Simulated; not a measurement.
# Ge2NH (singlet): trial inputs and their diagnosis at a displaced geometry (v2)

3 inputs are run for Ge2NH (singlet) as typed; the log has to tell whether the result can be used and what must change.

Method: the settings change from run to run; program: unnamed code, Gaussian basis.

22 further runs of the same task are left out: 2 for a known fault of the program, 10 that didn't finish, 10 set aside as unsound or not needed. Runs told in other sessions of the task aren't counted.

### 1 The system

The geometry is a PBE0/def2-TZVP stationary point (not a proven minimum) with its atoms shifted at random (size 0.100 Å). No spin-orbit coupling is included. The filled d shell of Ge may be among the frozen orbitals whatever the setting's name suggests.

4 atoms, charge 0, spin multiplicity 1.

Atoms are counted from 1 here; the program's logs count them from 0.

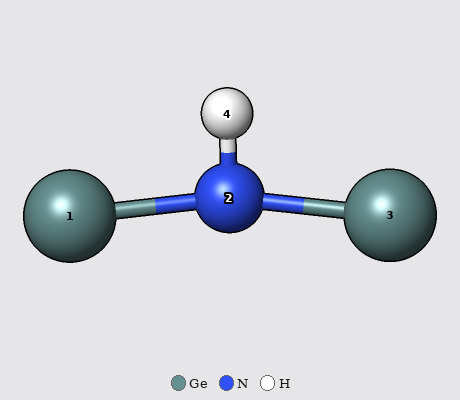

The geometry (germanium teal, nitrogen blue, hydrogen white); atoms are numbered from 1 in the order of the file.

### 2 Attempt 1

Input file in.yaml:

```yaml
crystal:
  periodic: [false, false, false]
  atoms:
    - {symbol: Ge, position_ang: [0.034155, -0.173887, 0.959053]}
    - {symbol: N, position_ang: [-0.052697, -0.074143, 0.001301]}
    - {symbol: Ge, position_ang: [-0.012549, -0.186615, -0.966920]}
    - {symbol: H, position_ang: [0.031091, 0.434645, 0.006567]}
basis:
  gaussian: {orbitals: 6-31G}
magnetization: {spin_polarized: false}
hamiltonian: {xc: hf}
output: {forces: true, orbitals: {seedname: orbitals}}
```

Command:

```sh
> dft run in.yaml --threads 1 --pin off --events-out ev --progress --plain --max-ram 2393MiB
```

What it wrote:

```text
Functional definition: HF
  name "HF"
  cite "Fock, Z. Phys. 61, 126 (1930) doi:10.1007/BF01340294"
  parent pbe
  exchange = exact_x
  correlation = 0
678 factors; integrals over basis functions are off by at most 1.3e-4 eV
mean field evaluation 1: about -114284.2511 eV, gradient 5.9e1 eV
mean field evaluation 2: about -114284.6734 eV, gradient 5.8e1 eV
mean field evaluation 4: about -114290.8148 eV, gradient 4.8e0 eV
mean field evaluation 8: about -114290.8740 eV, gradient 4.0e-1 eV
mean field evaluation 16: about -114290.2048 eV, gradient 2.6e0 eV
mean field evaluation 32: about -114289.0244 eV, gradient 5.7e-1 eV
mean field evaluation 64: about -114289.1624 eV, gradient 4.6e0 eV
mean field -114290.87833635 eV, -4200.1123097212 hartree, gradient 4.5e-5 eV, S^2 0.000000; 0 other end points of the search recorded, 0 dependent functions left out
the calculation of the forces begins
reference -114290.87833635 eV, -4200.1123097212 hartree; 36, 36 occupied and 33, 33 virtual orbitals, 678 factors
Total energy: -114290.87833635 eV, -4200.1123097212 hartree
Atom 0 at     0.034155    -0.173887     0.959053 Å, force    23.027569   -40.323253   278.008199 eV/Å
Atom 1 at    -0.052697    -0.074143     0.001301 Å, force   -52.795420   -66.306192   -10.986431 eV/Å
Atom 2 at    -0.012549    -0.186615    -0.966920 Å, force     9.039900   -41.256288  -266.702212 eV/Å
Atom 3 at     0.031091     0.434645     0.006567 Å, force    20.727951   147.885733    -0.319557 eV/Å
Dipole moment:    -0.171039     0.264647    -0.001643 e Å
```

Wall time 3.4 s (1 thread of Arm Neoverse V1, shared host).

Diagnosis: The run converged, which proves nothing about the input. The coordinates are scaled by the bohr-ångström factor. The shortest distance is 0.52 Å, against 0.97 Å in the geometry of step 1. Its energy belongs to another geometry. Fix: restore the coordinates in ångström.

### 3 Attempt 2

Input file in.yaml:

```yaml
crystal:
  periodic: [false, false, false]
  atoms:
    - {symbol: Ge, position_ang: [0.064541, -0.328585, 1.812270]}
    - {symbol: N, position_ang: [-0.099579, -0.140104, 0.002458]}
    - {symbol: Ge, position_ang: [-0.023713, -0.352636, -1.827136]}
    - {symbol: H, position_ang: [0.058751, 0.821325, 0.012409]}
basis:
  gaussian: {orbitals: STO-3G}
correlation: {active_space: {window: {electrons: 2, orbitals: 2}, states: [{multiplicity: 1, irrep: T2g, weights: [1]}]}}
scf: {lower_state_search: off}
```

Same command.

What it wrote:

```text
Functional definition: HF
  name "HF"
  cite "Fock, Z. Phys. 61, 126 (1930) doi:10.1007/BF01340294"
  parent pbe
  exchange = exact_x
  correlation = 0
these checks for a lower state are left out or cut short: stability, starts, cluster_reference, orbital_swaps, neighbouring_geometries, increment
560 factors; integrals over basis functions are off by at most 3.7e-8 eV
mean field evaluation 1: about -113133.5420 eV, gradient 1.4e1 eV
mean field evaluation 2: about -113133.5985 eV, gradient 1.4e1 eV
mean field evaluation 4: about -113134.3361 eV, gradient 1.8e0 eV
mean field evaluation 8: about -113134.3958 eV, gradient 4.7e-1 eV
mean field evaluation 16: about -113134.6687 eV, gradient 3.9e-5 eV
mean field -113134.66866095 eV, -4157.6223878571 hartree, gradient 2.1e-6 eV, S^2 0.000000; 0 other end points of the search recorded, 0 dependent functions left out
reference -113134.66866095 eV, -4157.6223878571 hartree; 36, 36 occupied and 6, 6 virtual orbitals, 560 factors
Error: the irrep T2g is not accepted for these orbitals, which take A, or 1 to 1
```

It took 0.45 s on 1 thread of Arm Neoverse V1, shared host.

Diagnosis: The run stopped with an error. The symmetry label isn't among those of the (sub)group in which the program labels its orbitals. To mend it, name an irrep that the log lists.

### 4 Attempt 3

Input file in.yaml:

```yaml
crystal:
  periodic: [false, false, false]
  atoms:
    - {symbol: Ge, position_ang: [0.064541, -0.328585, 1.812270]}
    - {symbol: N, position_ang: [-0.099579, -0.140104, 0.002458]}
    - {symbol: Ge, position_ang: [-0.023713, -0.352636, -1.827136]}
    - {symbol: H, position_ang: [0.058751, 0.821325, 0.012409]}
basis:
  gaussian: {orbitals: cc-pVDZ}
magnetization: {spin_polarized: true, initial_magnetization: 0}
correlation: {method: ccsd, electrons: outside_noble_gas}
scf: {lower_state_search: light}
frozen_core: true
output: {forces: true}
```

The command is unchanged.

What it wrote:

```text
Error: YAML parse error: error: line 13 column 1: unknown field `frozen_core`, expected one of crystal, accuracy, basis, kpoints, hamiltonian, magnetization, projection, total_charge, correlation, batch, efield, external_charges, scf, relax, neb, saddle, md, ramp, phonons, dielectric, real_time, elastic, magnetic_configurations, gw, evaluate, workflow, output, checkpoint, execution
  --> <input>:13:1
   |
11 | correlation: {method: ccsd, electrons: outside_noble_gas}
12 | scf: {lower_state_search: light}
13 | frozen_core: true
   | ^ unknown field `frozen_core`, expected one of crystal, accuracy, basis, kpoints, hamiltonian, magnetization, projection, total_charge, correlation, batch, efield, external_charges, scf, relax, neb, saddle, md, ramp, phonons, dielectric, real_time, elastic, magnetic_configurations, gw, evaluate, workflow, output, checkpoint, execution
14 | output: {forces: true}
   |
```

Run time: 0.03 s. Hardware: 1 thread of Arm Neoverse V1, shared host.

**Diagnosis.** The run was refused. The input holds a key that the program doesn't read here. Fix: remove it or spell it as the reference does.

### 5 Summary

```
attempt                level                ended                                                                                            cause    time
      1             HF/6-31G            converged                                           the coordinates are scaled by the bohr-ångström factor   3.4 s
      2   CASSCF(2,2)/STO-3G  stopped by an error  the symmetry label isn't among those of the (sub)group in which the program labels its orbitals  0.45 s
      3  CCSD on UHF/cc-pVDZ              refused                                         the input holds a key that the program doesn't read here  0.03 s
```

1 converged, 1 stopped by an error, 1 refused. The input that converges on a wrong geometry or spin is the dangerous one: no error points at it, so geometry and ⟨S²⟩ have to be checked.
